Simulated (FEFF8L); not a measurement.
# Fine structure above the P K edge of BaMn₂P₂

BaMn₂P₂ in the tetragonal space group I4/mmm, a = 4.037 Å and c = 13.061 Å. The EXAFS of the P atoms was computed with FEFF from the structure: scattering paths within 5.1 Å, amplitude factor 0.9. Left: the oscillations, weighted by k². Right: the size of their Fourier transform over k from 3 to 11.5 1/Å. Ticks at the foot mark the neighbours' distances.

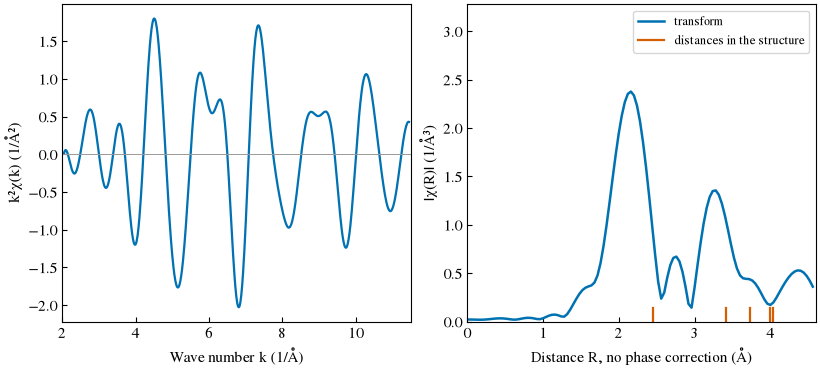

The transform's highest peak stands at 2.16 Å, 0.30 Å short of the nearest shell (four Mn at 2.46 Å): without a phase correction peaks appear at too small a distance. Farther out follow four Ba at 3.41 Å, one P at 3.74 Å and four P at 4.00 Å. The curves are for 77 K; the thermal damping follows a Debye model with 310 K, an assumed value. One Debye temperature serves for all pairs, so stiff bonds are damped too much and soft ones too little.

Cost of the run (FEFF8L, EXAFS paths, BaMn2P2, core hole full): 7.6 s of wall time on 1 thread of Arm Neoverse V2, shared host.
